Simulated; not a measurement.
# Geometry relaxation, with input and output: Sn4BO4 (part 1 of 3)

Sn4BO4 (slab, 9 atoms in the cell), computed with DFT PBE+D3(BJ), scalar-relativistic, plane waves, PAW, no spin polarisation.

The structure derives from an entry of the Crystallography Open Database. The input holds or restrains some coordinates. Forces given for the steps count only the free coordinates. It belongs to a series of runs on one base structure; here: B put at a hollow Sn-Sn site.

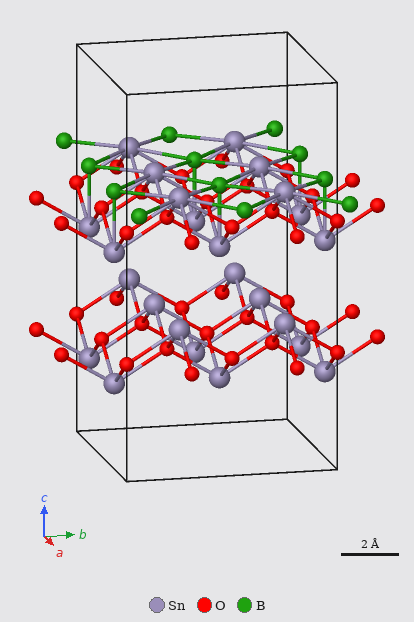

*The starting structure (ball-and-stick view of the 2 × 2 repeat of the cell, with the vacuum cut short, seen slightly off an axis; bonded neighbours outside the cell are drawn too). An atom can appear more than once, as a periodic image.*

## Input file
```yaml
crystal:
  lattice:
    - [3.8370962924, 0.0, 0.0]
    - [0.0, 3.8370962924, 0.0]
    - [0.0, 0.0, 26.0788311652]
  atoms:
    - { symbol: Sn, position: [0.5, 0.0, 0.3259348529] }
    - { symbol: O, position: [0.0, 0.0, 0.3703521303] }
    - { symbol: O, position: [0.5, 0.5, 0.3703521303] }
    - { symbol: Sn, position: [0.0, 0.5, 0.4147694077] }
    - { symbol: Sn, position: [0.5, 0.0, 0.5094795753] }
    - { symbol: O, position: [0.0, 0.0, 0.5542242757] }
    - { symbol: O, position: [0.5, 0.5, 0.5542242757] }
    - { symbol: Sn, position: [0.0, 0.5, 0.5990615275] }
    - { symbol: B, position: [0.5, 0.0, 0.5952269998] }
basis:
  ecutwfc: 420
kpoints:
  mp_grid: { grid: [8, 8, 1] }
hamiltonian:
  xc: pbe
  dispersion: d3bj
scf:
  occupations: { method: gaussian, width: 0.1 }
output:
  forces: true
  eigenvalues: true
  write_density: true
  write_potential: true
  elf: true
  volumetric_format: npy
relax:
  adjacent_minimum: "off"
  f_tol: 0.03
  max_steps: 70
  constraints: [{ sites: [0, 1, 2, 3] }]
efield:
  axis: 3
  dipole_correction: true
  ramp_width: 0.04
```

Run on 2 threads of Intel Xeon @ 2.50GHz (Skylake/Cascade Lake), 32 GiB of memory available, shared host.

Launched with:
```bash
dft run input.yaml --threads 2 --pin off --max-ram 5120MiB --backend cpu --events-out ev --progress --plain --runs-dir out
```

## What the program printed
```
Engine: dft, x86_64-unknown-linux-gnu
Pseudopotentials: kind: paw
Pseudopotential: Sn, paw, valence charge 14, recommended cutoff 420 eV (normal), Sn.paw
Pseudopotential: O, paw, valence charge 6, recommended cutoff 420 eV (normal), O.paw
Pseudopotential: B, paw, valence charge 3, recommended cutoff 420 eV (normal), B.paw
Functional definition: PBE
  parameter kappa = 0.804
  parameter beta = 0.06672455060314922
  exchange = pbe_x(kappa = kappa, mu = beta*pi^2/3)
  correlation = pbe_c(beta = beta)
Crystal: 9 atoms, lattice volume = 383.967 Å³
Basis set: ecut = 420 eV, 7559 PW (Γ), exchange–correlation on 54×54×360 points (8 copies of the dense FFT grid, shifted against one another)
Bands: 51, of which v1, the nominal top of the filled ones, is band 42 counted from 1 (41 counted from 0)
Symmetry: 8 space group operations
Space group: P4mm (ITA 99), of the structure as read, at distance tolerance 7.3e-5 Å
k-points: 15 of 64
Non-local potential: Sn, projectors of the file, l = 0: 2, l = 1: 2, l = 2: 2, l = 3: 2
Non-local potential: O, projectors of the file, l = 0: 2, l = 1: 2, l = 2: 1
Non-local potential: B, projectors of the file, l = 0: 2, l = 1: 2, l = 2: 1
PAW form: soft (Blöchl's): semilocal exchange-correlation on the pseudo side does not see the compensation charge
PAW one-centre angular grid: Sn, 590 points (default); XC on 64 Gauss nodes
PAW one-centre angular grid: O, 110 points (default); XC on 64 Gauss nodes
PAW one-centre angular grid: B, 110 points (default); XC on 64 Gauss nodes
Initial density: superposition of atomic densities (neutral atoms: chi_scale 0, normalization atom), corrected by the library's trained network
Initial wavefunctions: pseudopotential atomic-orbital guess
Functional: x = pbe(κ = 0.804, μ = 0.2195149727645171), c = pbe(β = 0.06672455060314922)
SCF iter   1: F=—  HF=-26518.257256 eV  |F-HF|=—  |Δ(HF+E_count)|=         —  Δρ=4.78e-3  dr2=5.54e-1  ethr=1.77e-3  p=-0.056 e·Å  D=-2.66e-2 V/Å  ΔV_dip=0.69 eV  dr2_dipole=9.01e-2  V_vac-E_F(+/−)=4.56/3.86 eV  ⟨swp⟩=8.9  Hψ=3675  notcnv=0  defer=1
efield: sawtooth ramp at fractional position 0.9425 (placed from the atoms, in the widest stretch of the axis that holds none; the zero of the levels goes with the place), width 0.0400; the density the first Hamiltonian is built on has a dipole p = -0.056 e·Å; the dipole correction subtracts the counter field D = -2.66e-2 V/Å, which shifts the + side's vacuum level by +0.69 eV against the − side's; the planar-averaged density in the ramp window peaks in size at 1.3e-5 e/Å³
preconditioner: auto → LDOS  [metal: Δε(μ)=0.118 eV  Ē_g=17.281 eV  σ=0.100 eV  W_gap=0.48  n_scr=60 (ndim 8)  ℏωp=17.3 eV  f_vac=0.591  D(μ)=2.85/eV (n_scr^D=8)  β→1.0]
SCF iter   2: F=—  HF=-26518.223044 eV  |F-HF|=—  |Δ(HF+E_count)|=   3.42e-2  Δρ=4.11e-3  dr2=1.06e-1  ethr=6.67e-4  p=-0.024 e·Å  D=-1.15e-2 V/Å  ΔV_dip=0.30 eV  dr2_dipole=5.42e-3  V_vac-E_F(+/−)=4.47/4.17 eV  ⟨swp⟩=3.0  Hψ=1042  notcnv=0  defer=48
SCF iter   3: F=—  HF=-26518.209622 eV  |F-HF|=—  |Δ(HF+E_count)|=   1.34e-2  Δρ=2.63e-3  dr2=4.71e-2  ethr=1.28e-4  p=-0.074 e·Å  D=-3.47e-2 V/Å  ΔV_dip=0.91 eV  dr2_dipole=2.74e-5  V_vac-E_F(+/−)=4.46/3.56 eV  ⟨swp⟩=2.4  Hψ=1269  notcnv=0  defer=48
SCF iter   4: F=—  HF=-26518.204249 eV  |F-HF|=—  |Δ(HF+E_count)|=   5.37e-3  Δρ=1.30e-3  dr2=1.56e-2  ethr=5.67e-5  p=-0.057 e·Å  D=-2.70e-2 V/Å  ΔV_dip=0.71 eV  dr2_dipole=1.38e-3  V_vac-E_F(+/−)=4.46/3.75 eV  ⟨swp⟩=1.9  Hψ=983  notcnv=0  defer=43
SCF iter   5: F=—  HF=-26518.203071 eV  |F-HF|=—  |Δ(HF+E_count)|=   1.18e-3  Δρ=6.72e-4  dr2=2.15e-3  ethr=1.88e-5  p=-0.058 e·Å  D=-2.74e-2 V/Å  ΔV_dip=0.72 eV  dr2_dipole=3.41e-5  V_vac-E_F(+/−)=4.46/3.74 eV  ⟨swp⟩=2.0  Hψ=761  notcnv=0  defer=43
SCF iter   6: F=—  HF=-26518.203038 eV  |F-HF|=—  |Δ(HF+E_count)|=   3.32e-5  Δρ=2.64e-4  dr2=2.48e-4  ethr=2.59e-6  p=-0.059 e·Å  D=-2.79e-2 V/Å  ΔV_dip=0.73 eV  dr2_dipole=2.50e-6  V_vac-E_F(+/−)=4.46/3.73 eV  ⟨swp⟩=2.4  Hψ=1222  notcnv=0  defer=43
SCF iter   7: F=—  HF=-26518.203083 eV  |F-HF|=—  |Δ(HF+E_count)|=   4.52e-5  Δρ=1.07e-4  dr2=4.34e-5  ethr=2.99e-7  p=-0.058 e·Å  D=-2.74e-2 V/Å  ΔV_dip=0.71 eV  dr2_dipole=1.91e-6  V_vac-E_F(+/−)=4.46/3.75 eV  ⟨swp⟩=2.1  Hψ=1279  notcnv=0  defer=43
SCF iter   8: F=-26518.203100 eV  HF=-26518.203098 eV  |F-HF|=2.69e-6  |Δ(HF+E_count)|=   1.47e-5  Δρ=4.33e-5  dr2=7.70e-6  ethr=2.71e-8  p=-0.058 e·Å  D=-2.74e-2 V/Å  ΔV_dip=0.72 eV  dr2_dipole=1.39e-7  V_vac-E_F(+/−)=4.46/3.74 eV  ⟨swp⟩=27.1  Hψ=9633  notcnv=0
SCF 1 converged in 8 iterations: F = -26518.203100 eV  dr2 = 7.70e-6
  greatest PAW one-centre occupation: 0.993 electrons in one spin orbital (limit 2), on the Sn atom at site 0 (counted from 0), in its partial waves of l = 2
relax step   1: F+E_penalty+E_count = -26518.20310039 eV  Δ(F+E_penalty+E_count) = +0.000e0 eV  max|allowed force component| = 2.985e0 eV/Å  Δτ_max = 0.0000 Å  (8 SCF iters, dr2 threshold 2.25e-5 eV, accepted)
Initial density: handed on by an earlier stage of this run
Initial wavefunctions: those handed on with the density
iter 1 solved again at ethr=3.99e-4 eV; its pass at ethr=3.10e-3 eV (dr2=3.31e-1 eV) is discarded
SCF iter   1: F=—  HF=-26518.832260 eV  |F-HF|=—  |Δ(HF+E_count)|=         —  Δρ=6.98e-3  dr2=3.32e-1  ethr=3.99e-4  p=-0.058 e·Å  D=-2.74e-2 V/Å  ΔV_dip=0.72 eV  dr2_dipole=3.02e-2  V_vac-E_F(+/−)=4.18/3.46 eV  ⟨swp⟩=1.7  Hψ=2939  notcnv=0  defer=40
efield: sawtooth ramp at fractional position 0.9425 (handed on by an earlier solve), width 0.0400; the density the first Hamiltonian is built on has a dipole p = -0.058 e·Å; the dipole correction subtracts the counter field D = -2.74e-2 V/Å, which shifts the + side's vacuum level by +0.72 eV against the − side's; the planar-averaged density in the ramp window peaks in size at 3.2e-6 e/Å³
preconditioner: auto → LDOS  [insulator: Δε(μ)=0.147 eV  Ē_g=17.155 eV  σ=0.100 eV  W_gap=0.61  n_scr=60 (ndim 8)  ℏωp=17.3 eV  f_vac=0.586  D(μ)=1.60/eV (n_scr^D=6)  ε∞_Penn≈2.0  β→1.0]
SCF iter   2: F=—  HF=-26518.779244 eV  |F-HF|=—  |Δ(HF+E_count)|=   5.30e-2  Δρ=3.38e-3  dr2=1.09e-1  ethr=3.99e-4  p=-0.018 e·Å  D=-8.64e-3 V/Å  ΔV_dip=0.23 eV  dr2_dipole=8.74e-8  V_vac-E_F(+/−)=3.71/3.49 eV  ⟨swp⟩=2.6  Hψ=1355  notcnv=0  defer=40
SCF iter   3: F=—  HF=-26518.759490 eV  |F-HF|=—  |Δ(HF+E_count)|=   1.98e-2  Δρ=1.49e-3  dr2=3.14e-2  ethr=1.31e-4  p=-0.030 e·Å  D=-1.44e-2 V/Å  ΔV_dip=0.37 eV  dr2_dipole=3.27e-3  V_vac-E_F(+/−)=3.97/3.59 eV  ⟨swp⟩=2.3  Hψ=1554  notcnv=0  defer=41
SCF iter   4: F=—  HF=-26518.755498 eV  |F-HF|=—  |Δ(HF+E_count)|=   3.99e-3  Δρ=5.12e-4  dr2=3.90e-3  ethr=3.78e-5  p=-0.026 e·Å  D=-1.20e-2 V/Å  ΔV_dip=0.31 eV  dr2_dipole=7.49e-4  V_vac-E_F(+/−)=3.90/3.59 eV  ⟨swp⟩=2.1  Hψ=891  notcnv=0  defer=41
SCF iter   5: F=—  HF=-26518.754974 eV  |F-HF|=—  |Δ(HF+E_count)|=   5.24e-4  Δρ=1.59e-4  dr2=3.49e-4  ethr=4.70e-6  p=-0.023 e·Å  D=-1.10e-2 V/Å  ΔV_dip=0.29 eV  dr2_dipole=8.53e-5  V_vac-E_F(+/−)=3.89/3.60 eV  ⟨swp⟩=1.9  Hψ=951  notcnv=0  defer=41
SCF iter   6: F=-26518.754926 eV  HF=-26518.754955 eV  |F-HF|=2.92e-5  |Δ(HF+E_count)|=   1.88e-5  Δρ=7.22e-5  dr2=3.48e-5  ethr=1.20e-7  p=-0.021 e·Å  D=-1.01e-2 V/Å  ΔV_dip=0.26 eV  dr2_dipole=9.40e-7  V_vac-E_F(+/−)=3.88/3.62 eV  ⟨swp⟩=23.9  Hψ=9207  notcnv=0
SCF 2 converged in 6 iterations: F = -26518.754926 eV  dr2 = 3.48e-5
[... from here on the iterations of each SCF are left out, up to the last one ...]
relax step   2: F+E_penalty+E_count = -26518.75492623 eV  Δ(F+E_penalty+E_count) = -5.518e-1 eV  max|allowed force component| = 5.239e-1 eV/Å  Δτ_max = 0.1941 Å  (6 SCF iters, dr2 threshold 1.00e-4 eV, accepted)
efield: sawtooth ramp at fractional position 0.9425 (handed on by an earlier solve), width 0.0400; the density the first Hamiltonian is built on has a dipole p = -0.021 e·Å; the dipole correction subtracts the counter field D = -1.01e-2 V/Å, which shifts the + side's vacuum level by +0.26 eV against the − side's; the planar-averaged density in the ramp window peaks in size at 3.9e-6 e/Å³
preconditioner: auto → LDOS  [metal: Δε(μ)=0.014 eV  Ē_g=17.084 eV  σ=0.100 eV  W_gap=0.08  n_scr=60 (ndim 8)  ℏωp=17.3 eV  f_vac=0.583  D(μ)=2.72/eV (n_scr^D=8)  β→1.0]
SCF 3 converged in 6 iterations: F = -26518.778121 eV  dr2 = 6.40e-6
relax step   3: F+E_penalty+E_count = -26518.77812112 eV  Δ(F+E_penalty+E_count) = -2.319e-2 eV  max|allowed force component| = 2.568e-1 eV/Å  Δτ_max = 0.1257 Å  (6 SCF iters, dr2 threshold 1.72e-5 eV, accepted)
efield: sawtooth ramp at fractional position 0.9425 (handed on by an earlier solve), width 0.0400; the density the first Hamiltonian is built on has a dipole p = -0.027 e·Å; the dipole correction subtracts the counter field D = -1.26e-2 V/Å, which shifts the + side's vacuum level by +0.33 eV against the − side's; the planar-averaged density in the ramp window peaks in size at 3.7e-6 e/Å³
preconditioner: auto → LDOS  [metal: Δε(μ)=0.050 eV  Ē_g=17.071 eV  σ=0.100 eV  W_gap=0.28  n_scr=60 (ndim 8)  ℏωp=17.3 eV  f_vac=0.584  D(μ)=4.46/eV (n_scr^D=12)  β→1.0]
WARN: dispersion: an atom stands within reach of a switch of its C6 between two reference coordination numbers of its element: through that C6 alone, e_disp changes by 0.025 eV or more while the distances to its neighbours run over a stretch of 0.05 Å that contains this geometry (sites counted from 0 in the run's list of atoms or, in a supercell that it derives, in that cell's: here a list of 9) — site 8 (B): coordination number 2.681 (about 2.28 to 3.08 with every neighbour 0.05 Å farther or nearer), switch near 2.428 between the references 2.913 (weight 0.88) and 1.944 (weight 0.12), e_disp changing by some 0.04 eV. This is how the published method behaves, and the energy and the forces stay consistent. Where you compare this geometry's total energy with another's, compare their components.e_disp too, and, where the geometries are yours to choose, keep both on one side of the switch, which a site's coordination number tells: a relaxation that ends in reach of it can search the other side under relax.adjacent_minimum: search, except where no move that the cell, the constraints and the symmetry allow carries the atom there
SCF 4 converged in 9 iterations: F = -26518.879061 eV  dr2 = 3.65e-6
relax step   4: F+E_penalty+E_count = -26518.87906127 eV  Δ(F+E_penalty+E_count) = -1.009e-1 eV  max|allowed force component| = 8.782e-1 eV/Å  Δτ_max = 0.1211 Å  (9 SCF iters, dr2 threshold 4.12e-6 eV, accepted)
efield: sawtooth ramp at fractional position 0.9425 (handed on by an earlier solve), width 0.0400; the density the first Hamiltonian is built on has a dipole p = -0.041 e·Å; the dipole correction subtracts the counter field D = -1.96e-2 V/Å, which shifts the + side's vacuum level by +0.51 eV against the − side's; the planar-averaged density in the ramp window peaks in size at 3.1e-6 e/Å³
preconditioner: auto → LDOS  [metal: Δε(μ)=0.046 eV  Ē_g=17.055 eV  σ=0.100 eV  W_gap=0.25  n_scr=60 (ndim 8)  ℏωp=17.3 eV  f_vac=0.582  D(μ)=2.97/eV (n_scr^D=8)  β→1.0]
WARN: dispersion: an atom stands within reach of a switch of its C6 between two reference coordination numbers of its element: through that C6 alone, e_disp changes by 0.025 eV or more while the distances to its neighbours run over a stretch of 0.05 Å that contains this geometry (sites counted from 0 in the run's list of atoms or, in a supercell that it derives, in that cell's: here a list of 9) — site 8 (B): coordination number 2.310 (about 1.94 to 2.68 with every neighbour 0.05 Å farther or nearer), switch near 2.428 between the references 1.944 (weight 0.71) and 2.913 (weight 0.28), e_disp changing by some 0.04 eV. This is how the published method behaves, and the energy and the forces stay consistent. Where you compare this geometry's total energy with another's, compare their components.e_disp too, and, where the geometries are yours to choose, keep both on one side of the switch, which a site's coordination number tells: a relaxation that ends in reach of it can search the other side under relax.adjacent_minimum: search, except where no move that the cell, the constraints and the symmetry allow carries the atom there
SCF 5 converged in 7 iterations: F = -26519.186359 eV  dr2 = 6.13e-5
relax step   5: F+E_penalty+E_count = -26519.18635946 eV  Δ(F+E_penalty+E_count) = -3.073e-1 eV  max|allowed force component| = 1.223e0 eV/Å  Δτ_max = 0.1948 Å  (7 SCF iters, dr2 threshold 1.00e-4 eV, accepted)
efield: sawtooth ramp at fractional position 0.9425 (handed on by an earlier solve), width 0.0400; the density the first Hamiltonian is built on has a dipole p = -0.029 e·Å; the dipole correction subtracts the counter field D = -1.36e-2 V/Å, which shifts the + side's vacuum level by +0.35 eV against the − side's; the planar-averaged density in the ramp window peaks in size at 2.6e-6 e/Å³
preconditioner: auto → LDOS  [insulator: Δε(μ)=0.275 eV  Ē_g=17.022 eV  σ=0.100 eV  W_gap=0.50  n_scr=60 (ndim 8)  ℏωp=17.3 eV  f_vac=0.580  D(μ)=3.04/eV (n_scr^D=8)  ε∞_Penn≈2.0  β→1.0]
SCF 6 converged in 7 iterations: F = -26519.411772 eV  dr2 = 2.12e-5
```

The PBE+D3(BJ) relaxation behind this (9 atoms in its input) took 2.9 min of wall time on 2 threads of Intel Xeon Platinum 8259CL (Skylake/Cascade Lake). The machine was shared with other jobs. The program was a development build.
